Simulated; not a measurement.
**Formation energy and levels of the vacancy V_Mg in MgSc2S4 (Fd-3m)**

Wanted: the transition levels of a vacancy in MgSc2S4 (Fd-3m), from a cell of 56 host atoms with 1 Mg taken out.

Calculated with an electronic-structure code; place-levels on PBEsol runs: charge-transition levels and formation energies with image-charge correction and potential alignment at the atomic sites.

### 1. Starting point

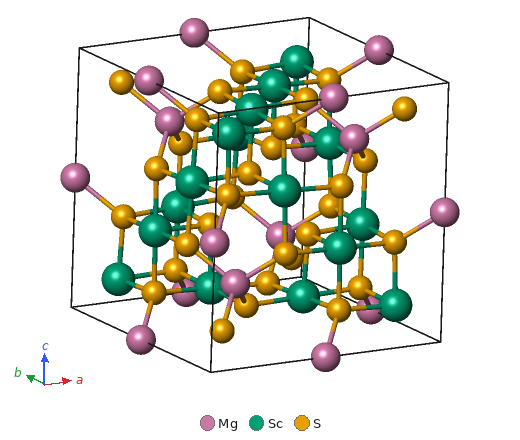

The cell as given, slightly off an axis (magnesium pink, scandium teal, sulfur orange). Some periodic images of atoms are drawn too.

The cell holds 55 atoms: 7 Mg, 16 Sc and 32 S. Cell: a = 10.581 Å, b = 10.581 Å, c = 10.581 Å, α = 90.0°, β = 90.0°, γ = 90.0°. It derives from MgSc2S4 (space group Fd-3m). Nearest the centre at fractional (0.250, 0.750, 0.750): S25 at 2.44 Å, S41 at 2.44 Å, S37 at 2.44 Å, S53 at 2.44 Å, Sc20 at 4.39 Å, Sc11 at 4.39 Å, Sc17 at 4.39 Å, Sc12 at 4.39 Å.

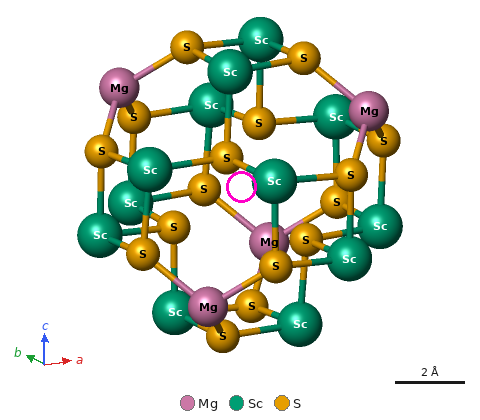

The atoms within 5 Å of the centre. A ring marks the centre wherever it is empty.

Known beforehand: the electronic dielectric constant, 6.61, and the static one, 15.67, from a response run on this crystal (DFPT, PBEsol) at that run's own cell.

The cell's shortest repeat is 10.6 Å.

### 2. Charge states

A transition level is the Fermi level at which two charge states cost the same, so each charge needs its own total energy, at its own relaxed structure.

Each atom starts 0.05 Å or so off its site in a random direction: a symmetric start keeps its symmetry, and would miss off-centre moves and Jahn–Teller distortions. Forces are taken at one point at (¼, ¼, ¼). The cell holds 2 electrons more than the neutral one, with a uniform background that keeps it neutral on the whole.

The sampling was tested on the host first: at the k-points planned (1x1x1 shifted 0.25 0.25 0.25) its energy lies 0.000 eV an atom from the dense-mesh value, under the bound of 0.02 eV set for this test; that bounds the host's error, not the defect's.

One state's input; the others differ in charge, spin, start and seed, and in occupations where the table says so.

qm2.relax/input.yaml

```yaml
crystal:
  lattice:
    - [10.58071308, 0.0, 0.0]
    - [0.0, 10.58071308, 0.0]
    - [0.0, 0.0, 10.58071308]
  atoms:
    - { symbol: Mg, position: [0.0, 0.0, 0.0] }
    - { symbol: Mg, position: [0.0, 0.5, 0.5] }
[... 5 atom lines left out ...]
    - { symbol: Sc, position: [0.125, 0.125, 0.625] }
    - { symbol: Sc, position: [0.125, 0.625, 0.125] }
[... 1 atom line left out ...]
    - { symbol: Sc, position: [0.625, 0.625, 0.625] }
    - { symbol: Sc, position: [0.375, 0.375, 0.625] }
    - { symbol: Sc, position: [0.375, 0.875, 0.125] }
[... 1 atom line left out ...]
    - { symbol: Sc, position: [0.875, 0.875, 0.625] }
    - { symbol: Sc, position: [0.375, 0.125, 0.875] }
    - { symbol: Sc, position: [0.375, 0.625, 0.375] }
[... 1 atom line left out ...]
    - { symbol: Sc, position: [0.875, 0.625, 0.875] }
    - { symbol: Sc, position: [0.125, 0.375, 0.875] }
    - { symbol: Sc, position: [0.125, 0.875, 0.375] }
[... 1 atom line left out ...]
    - { symbol: Sc, position: [0.625, 0.875, 0.875] }
[... 1 atom line left out ...]
    - { symbol: S, position: [0.38308278, 0.61691722, 0.61691722] }
[... 11 atom lines left out ...]
    - { symbol: S, position: [0.11691722, 0.61691722, 0.88308278] }
[... 3 atom lines left out ...]
    - { symbol: S, position: [0.38308278, 0.88308278, 0.88308278] }
[... 2 atom lines left out ...]
    - { symbol: S, position: [0.13308278, 0.36691722, 0.63308278] }
[... 2 atom lines left out ...]
    - { symbol: S, position: [0.63308278, 0.86691722, 0.63308278] }
[... 1 atom line left out ...]
    - { symbol: S, position: [0.13308278, 0.63308278, 0.36691722] }
[... 1 atom line left out ...]
    - { symbol: S, position: [0.63308278, 0.63308278, 0.86691722] }
[... 1 atom line left out ...]
    - { symbol: S, position: [0.11691722, 0.88308278, 0.61691722] }
[... 1 atom line left out ...]
    - { symbol: S, position: [0.61691722, 0.88308278, 0.11691722] }
  host:
    repeats: [1, 1, 1]
    atoms:
      - { symbol: Mg, position: [0.0, 0.0, 0.0] }
      - { symbol: Mg, position: [0.0, 0.5, 0.5] }
      # ... 54 more atoms of the perfect host
total_charge: -2
basis:
  ecutwfc: 420
  xc_grid: 2
hamiltonian:
  xc: pbesol
kpoints:
  mp_grid: { grid: [1, 1, 1], shift: [0.25, 0.25, 0.25] }
scf:
  occupations: { method: fixed }
  max_iter: 80
output:
  forces: true
  charged_corrections:
    epsilon: 6.61
    static_epsilon: 15.67
    defect_position: [0.25, 0.75, 0.75]
relax:
  f_tol: 0.02
  max_steps: 80
  random_displacement: { amplitude: 0.05, seed: 8255 }
checkpoint:
  write: "../qm2.relax.run"
  compress: false
  write_wavefunctions: true
  write_every: 100000
```

Launch:

```console
> dft run input.yaml --threads 4 --pin off --max-ram 14131MiB --backend cpu --events-out ev --progress --plain --runs-dir out
```

Defect states can disperse in a cell of this size, so the energy is taken again at a 2×2×2 shifted mesh, on the relaxed structure.

The run of this state that the levels use, under PBEsol:

qm2.point/input.yaml

```yaml
crystal:
  checkpoint: "../qm2.relax.run"
  host: checkpoint
total_charge: -2
basis:
  ecutwfc: 420
  xc_grid: 2
hamiltonian:
  xc: pbesol
kpoints:
  mp_grid: { grid: [2, 2, 2], shift: [0.5, 0.5, 0.5] }
scf:
  occupations: { method: fermi_dirac, width: 0.01 }
  max_iter: 80
output:
  forces: true
  eigenvalues: true
  charged_corrections:
    epsilon: 6.61
    static_epsilon: 15.67
    defect_position: [0.25, 0.75, 0.75]
  eigenstates: { localisation: true }
  populations: true
checkpoint:
  read: "../qm2.relax.run"
  write: "../qm2.point.run"
  compress: false
  write_wavefunctions: false
  write_every: 100000
```

Relaxations under PBEsol at one point at (¼, ¼, ¼); times on 4 threads of Arm Neoverse V2, shared host:

| charge | moment (μB) | occupations | outcome | steps | largest displacement against the far atoms (Å) | time |
| --- | --- | --- | --- | --- | --- | --- |
| −2 | 0 | fixed | converged | 4 | 0.08 | 53 s |
| −1 | 1 | fixed | converged | 6 | 0.08 | 3.1 min |
| 0 | 0 | fixed | converged | 6 | 0.07 | 1.8 min |
| 0 | 2 | fixed | converged | 7 | 0.08 | 2.8 min |
| +1 | 1 | fixed | converged | 7 | 0.08 | 3.8 min |
| +1 | 3 | fixed | converged | 5 | 0.07 | 2.5 min |

Single points under PBEsol at a 2×2×2 shifted mesh; times on 4 threads of Arm Neoverse V2, shared host:

| charge | moment (μB) | occupations | outcome | time |
| --- | --- | --- | --- | --- |
| −2 | 0 | fermi-dirac | converged | 84 s |
| −1 | 1 | fermi-dirac | converged | 3.4 min |
| 0 | 0 | fermi-dirac | converged | 1.8 min |
| 0 | 2 | fermi-dirac | converged | 3.3 min |
| +1 | 1 | fermi-dirac | converged | 3.8 min |
| +1 | 3 | fermi-dirac | converged | 3.7 min |

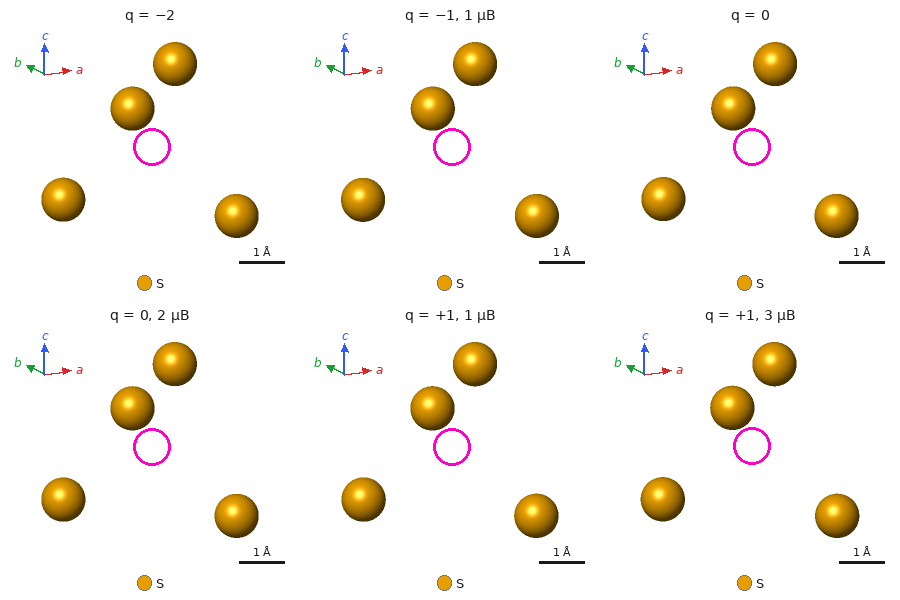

The structures near the centre after relaxation with PBEsol, by charge. A ring marks the centre wherever it is empty. Bonds to atoms that aren't drawn are left out.

Distances (Å) from the ideal centre to the nearest atoms after relaxation with PBEsol:

| charge | moment (μB) | 1. | 2. | 3. | 4. | 5. | 6. |
| --- | --- | --- | --- | --- | --- | --- | --- |
| −2 | 0 | S 2.44 | S 2.44 | S 2.45 | S 2.45 | Sc 4.31 | Sc 4.31 |
| −1 | 1 | S 2.42 | S 2.43 | S 2.45 | S 2.45 | Sc 4.31 | Sc 4.31 |
| 0 | 0 | S 2.43 | S 2.43 | S 2.44 | S 2.44 | Sc 4.32 | Sc 4.32 |
| 0 | 2 | S 2.42 | S 2.44 | S 2.44 | S 2.44 | Sc 4.32 | Sc 4.32 |
| +1 | 1 | S 2.41 | S 2.42 | S 2.43 | S 2.45 | Sc 4.32 | Sc 4.32 |
| +1 | 3 | S 2.40 | S 2.44 | S 2.46 | S 2.46 | Sc 4.32 | Sc 4.32 |

### 3. place-levels, PBEsol

A charged cell interacts with its images and the background, and its potential has another zero than the host's. place-levels removes the first by a point-charge model, screened by the static dielectric constant since the ions have relaxed around the charge, and the second by comparing potentials at atoms far from the defect.

The host is a run of the defect-free crystal in the same cutoffs, grids and k-points, so that basis and sampling errors cancel in part in the differences. Its band edges come from a run of the primitive cell that searches the zone for them. Chemical potentials are energies per atom of Mg (hcp), run with the same functional and cutoff.

levels.point.yaml

```yaml
host:
  run: host.point.run
  levels_from: { run: edges.point.run }
states: [qm2.point.run, qm1_M1.point.run, q0.point.run, q0_M2.point.run, qp1_M1.point.run, qp1_M3.point.run]
geometry_from:
  qm2.point.run: qm2.relax.run
  qm1_M1.point.run: qm1_M1.relax.run
  q0.point.run: q0.relax.run
  q0_M2.point.run: q0_M2.relax.run
  qp1_M1.point.run: qp1_M1.relax.run
  qp1_M3.point.run: qp1_M3.relax.run
  host.point.run: host.relax.run
chemical_potentials:
  Mg:
    energy: -1912.053531
    dataset: "<sha256 of the dataset>"
epsilon: 6.61
static_epsilon: 15.67
vertical:
  - { from: qm2.point.run, to: qm2.point_neutral.run }
  - { from: qm1_M1.point.run, to: qm1_M1.point_neutral.run }
  - { from: qp1_M1.point.run, to: qp1_M1.point_neutral.run }
  - { from: qp1_M3.point.run, to: qp1_M3.point_neutral.run }
```

Launch:

```console
> dft place-levels levels.point.yaml -- --threads 4 --pin off --max-ram 14131MiB
```

Numbers of over 12 decimals in the logs are rounded to 6 here.

What it wrote:

```text
[... repeated set-up lines and file paths are left out, and long positions are rounded to six places ...]
(+1/0) 0.000 eV above the valence edge (-0.042 eV without the band-filling correction), 1.464 eV under the conduction edge
(0/-1) 0.090 eV above the valence edge, 1.374 eV under the conduction edge
(-1/-2) 0.213 eV above the valence edge, 1.251 eV under the conduction edge
formation energy of charge +1: +5.295 eV with the Fermi level at the valence edge
formation energy of charge 0: +5.295 eV with the Fermi level at the valence edge
formation energy of charge -1: +5.385 eV with the Fermi level at the valence edge
formation energy of charge -2: +5.598 eV with the Fermi level at the valence edge
vertical -2 to 0: no energy, since no alignment is typed
  the change from vertical[0].from (qm2.point.run) to vertical[0].to (qm2.point_neutral.run): by its potential at epsilon 6.61 it stands at 0.245 0.754 0.752, with an rms radius of about 7.1 Å (4.1 4.1 4.1 Å across the planes of the cell's vectors); [...]
vertical -1 to 0: no energy, since no alignment is typed
  the change from vertical[1].from (qm1_M1.point.run) to vertical[1].to (qm1_M1.point_neutral.run): by its potential at epsilon 6.61 it stands at 0.242 0.752 0.719, with an rms radius of about 7.2 Å (4.2 4.2 4.1 Å across the planes of the cell's vectors); [...]
vertical +1 to 0: no energy, since no alignment is typed
  the change from vertical[2].from (qp1_M1.point.run) to vertical[2].to (qp1_M1.point_neutral.run): by its potential at epsilon 6.61 it stands at 0.231 0.731 0.727, with an rms radius of about 7.0 Å (4.1 4.1 4.1 Å across the planes of the cell's vectors); [...]
vertical +1 to 0: no energy, since no alignment is typed
  the change from vertical[3].from (qp1_M3.point.run) to vertical[3].to (qp1_M3.point_neutral.run): by its potential at epsilon 6.61 it stands at 0.264 0.785 0.754, with an rms radius of about 5.7 Å (3.3 3.2 3.3 Å across the planes of the cell's vectors); [...]
  edges by pbesol of host.levels_from (edges.point.run), its mesh sampled to repeats of 37.41 Å (the valence edge +0.133 eV and the conduction edge -0.382 eV from those of the host's own run), gap 1.464 eV; the host is sampled to repeats of 29.93 Å
  the defect's cells are sampled to repeats of 29.93 Å, like sampling
  charge +1: -75585.6660 eV with its correction of -0.281 eV, at epsilon 15.67, aligned at sites: -0.4047 eV, mean over 23 atomic sites at or beyond 5.29 Å from the defect at [0.2500, 0.7500, 0.7500], with +0.000000 for the charge's moments and without [...]
  states[4] (qp1_M1.point.run): levels filled in part (TS 0.013 eV): its energy is of no whole electron's
  charge 0: +0.000 eV for its dipole among its images, +0.001 omitted
  charge -1: -75573.7655 eV with its correction of +0.379 eV, at epsilon 15.67, aligned at sites: -0.2555 eV, mean over 23 atomic sites at or beyond 5.29 Å from the defect at [0.2500, 0.7500, 0.7500], with +0.000000 for the charge's moments and without [...]
  states[1] (qm1_M1.point.run): levels filled in part (TS 0.013 eV): its energy is of no whole electron's
  charge -2: -75567.6260 eV with its correction of +0.855 eV, at epsilon 15.67, aligned at sites: -0.1812 eV, mean over 23 atomic sites at or beyond 5.29 Å from the defect at [0.2500, 0.7500, 0.7500], with +0.000000 for the charge's moments and without [...]
  charge +1: states[5] (qp1_M3.point.run) stands 0.205 eV higher, with a moment of 3.00 μB against 1.00
  states[5] (qp1_M3.point.run): levels filled in part (TS 0.012 eV): its energy is of no whole electron's
  charge 0: states[2] (q0.point.run) stands 0.004 eV higher, with a moment of 0.00 μB against 2.00
  states[2] (q0.point.run): levels filled in part (TS 0.027 eV): its energy is of no whole electron's
  of states[4] (qp1_M1.point.run): it parts from the run at its places by a charge that spreads by about 4.1 Å along one vector (1.8 Å or more is wide), by its potential at epsilon 6.61, taken for that of held ions (one typed too small widens it), where the [...]
  of states[3] (q0_M2.point.run): its displacements don't fall off away from the defect: farther atoms stand 0.012 Å off the host's places. [...]
  of states[1] (qm1_M1.point.run): it parts from the run at its places by a charge that spreads by about 4.2 Å along one vector (1.8 Å or more is wide), by its potential at epsilon 6.61, taken for that of held ions (one typed too small widens it), where the [...]
  of states[0] (qm2.point.run): it parts from the run at its places by a charge that spreads by about 4.1 Å along one vector (1.8 Å or more is wide), by its potential at epsilon 6.61, taken for that of held ions (one typed too small widens it), where the cell [...]
  of states[5] (qp1_M3.point.run): it parts from the run at its places by a charge that spreads by about 3.3 Å along one vector (1.8 Å or more is wide), by its potential at epsilon 6.61, taken for that of held ions (one typed too small widens it), where the [...]
  of states[2] (q0.point.run): its displacements don't fall off away from the defect: farther atoms stand 0.017 Å off the host's places. [...]
  of vertical[0].from (qm2.point.run): its displacements don't fall off away from the defect: farther atoms stand 0.011 Å off the host's places. [...]
  vertical[0].to (qm2.point_neutral.run): levels filled in part (TS 0.028 eV): its energy is of no whole electron's
  of vertical[0].to (qm2.point_neutral.run): its displacements don't fall off away from the defect: farther atoms stand 0.011 Å off the host's places. [...]
  vertical[1].from (qm1_M1.point.run): levels filled in part (TS 0.013 eV): its energy is of no whole electron's
  of vertical[1].from (qm1_M1.point.run): its displacements don't fall off away from the defect: farther atoms stand 0.011 Å off the host's places. [...]
  vertical[1].to (qm1_M1.point_neutral.run): levels filled in part (TS 0.027 eV): its energy is of no whole electron's
  of vertical[1].to (qm1_M1.point_neutral.run): its displacements don't fall off away from the defect: farther atoms stand 0.011 Å off the host's places. [...]
  vertical[2].from (qp1_M1.point.run): levels filled in part (TS 0.013 eV): its energy is of no whole electron's
  of vertical[2].from (qp1_M1.point.run): its displacements don't fall off away from the defect: farther atoms stand 0.014 Å off the host's places. [...]
  vertical[2].to (qp1_M1.point_neutral.run): levels filled in part (TS 0.027 eV): its energy is of no whole electron's
  of vertical[2].to (qp1_M1.point_neutral.run): its displacements don't fall off away from the defect: farther atoms stand 0.014 Å off the host's places. [...]
  vertical[3].from (qp1_M3.point.run): levels filled in part (TS 0.012 eV): its energy is of no whole electron's
  of vertical[3].from (qp1_M3.point.run): its displacements don't fall off away from the defect: farther atoms stand 0.015 Å off the host's places. [...]
  vertical[3].to (qp1_M3.point_neutral.run): levels filled in part (TS 0.027 eV): its energy is of no whole electron's
  of vertical[3].to (qp1_M3.point_neutral.run): its displacements don't fall off away from the defect: farther atoms stand 0.015 Å off the host's places. [...]
```

Run time: 0.67 s. Hardware: 4 threads of Arm Neoverse V2, shared host.

Under PBEsol the gap is 1.46 eV, (+1/0) 0.00 (with band filling), (0/−1) 0.09, (−1/−2) 0.21 eV.

Levels between the charges placed, in eV above the valence top:

|  | gap (eV) | (+1/0) | (0/−1) | (−1/−2) |
| --- | --- | --- | --- | --- |
| PBEsol | 1.46 | 0.00 | 0.09 | 0.21 |

Corrections by state:

| charge | moment (μB) | image terms and alignment (eV) | band filling (eV) | ε used | over the lowest of its charge, as the program ranks them, band filling apart (eV) |
| --- | --- | --- | --- | --- | --- |
| +1 | 1.0 | -0.281 | -0.042 | 15.67 | 0.000 |
| 0 | 2.0 | 0.000 | - | - | 0.000 |
| −1 | 1.0 | 0.379 | - | 15.67 | 0.000 |
| −2 | 0.0 | 0.855 | - | 15.67 | 0.000 |
| +1 | 3.0 | -0.262 | - | 15.67 | 0.205 |
| 0 | 0.0 | 0.000 | - | - | 0.004 |

The charged structures listed were also run neutral, and place-levels reads from each pair, by the potential or the spins, how wide the charge is by which they differ; that can be the carrier of either run.

| charge | rms radius (Å) | spread where it is widest against the cell (Å) | wide from (Å) | reading |
| --- | --- | --- | --- | --- |
| +1 | 7.0 | 4.10 | 1.83 | wide |
| −1 | 7.2 | 4.18 | 1.83 | wide |
| −2 | 7.1 | 4.13 | 1.83 | wide |

The neutral runs of these pairs need not share the spin of the lowest neutral state, and very wide values only mean spread over the cell.

From the program's caveats on the states, each cut to its opening words:

- charge +1 (1 μB), −2: it parts from the run at its places by a charge that spreads by about 4.1 Å along one vector (1.8 Å or more is wide), by its potential at epsilon 6.61, taken [...]
- charge +1 (1 μB): a band-filling correction moves a carrier to the host's band edge, which changes its energy by -0.042 eV
- charge +1 (1 μB): its displacements don't fall off away from the defect: farther atoms stand 0.014 Å off the host's places
- charge 0 (2 μB): its displacements don't fall off away from the defect: farther atoms stand 0.012 Å off the host's places
- charge −1 (1 μB): it parts from the run at its places by a charge that spreads by about 4.2 Å along one vector (1.8 Å or more is wide), by its potential at epsilon 6.61, taken [...]
- charge −1 (1 μB), −2: its displacements don't fall off away from the defect: farther atoms stand 0.011 Å off the host's places
- charge +1 (3 μB): it parts from the run at its places by a charge that spreads by about 3.3 Å along one vector (1.8 Å or more is wide), by its potential at epsilon 6.61, taken [...]
- charge +1 (3 μB): its displacements don't fall off away from the defect: farther atoms stand 0.015 Å off the host's places
- charge +1 (3 μB): its moments are held at its close (magnetization.spin_locking), by a field of 0.076 eV a Bohr magneton, and its energy and levels are of the state that this [...]
- charge 0: its displacements don't fall off away from the defect: farther atoms stand 0.017 Å off the host's places

Chemical potentials of the elements' reference phases, run alike. Formation energies (elemental references), with the Fermi level at the valence top and at the conduction bottom (gap 1.46 eV):

| charge | at valence top (eV) | at conduction bottom (eV) | correction included (eV) |
| --- | --- | --- | --- |
| +1 | 5.30 | 6.76 | -0.32 |
| 0 | 5.30 | 5.30 | 0.00 |
| −1 | 5.38 | 3.92 | 0.38 |
| −2 | 5.60 | 2.67 | 0.86 |

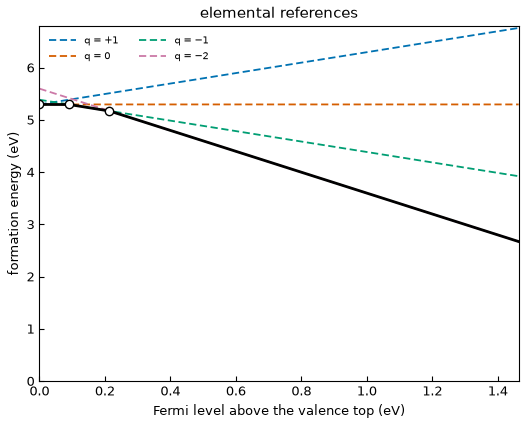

Formation energy against Fermi level; the thick line follows the lowest charge state and circles mark the transition levels.

Charge transition levels, in eV, zero at the valence-band top of the host:

|  | conduction bottom | valence top |
| --- | --- | --- |
| V_Mg | 1.46 | 0.00 |

|  | level | energy (eV) |
| --- | --- | --- |
| V_Mg | (+1/0) | 0.00 |
| V_Mg | (0/−1) | 0.09 |
| V_Mg | (−1/−2) | 0.21 |

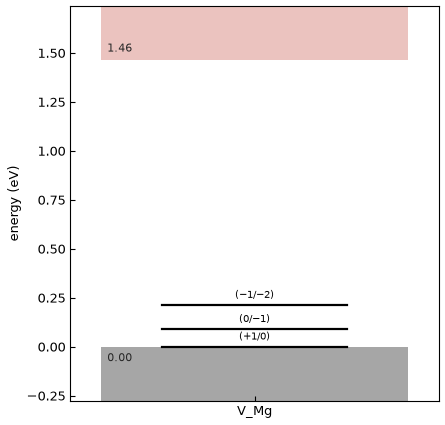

Charge transition levels. Shaded: valence and conduction bands.

[end of part 1 of 2]

[Logs are printed without paths, hosts, clocks, repeated set-up lines and the standing remarks that a program may print on its own settings, such as how far it seeks lower states.]

[Hosts, paths, dates, database ids (printed as entryN), source tags and the programs' standing remarks are cut or masked in the printed files.]

[Where a table of states has a column of steps, it counts the stored structures, which are thinned; the runs took as many ionic steps or more.]

[A defect's name tells the site on which it was built; relaxed atoms can leave that site.]

[For some hosts the program warned that the k-mesh of the response run may be too coarse for force constants and the static dielectric constant; such warnings are not shown here.]
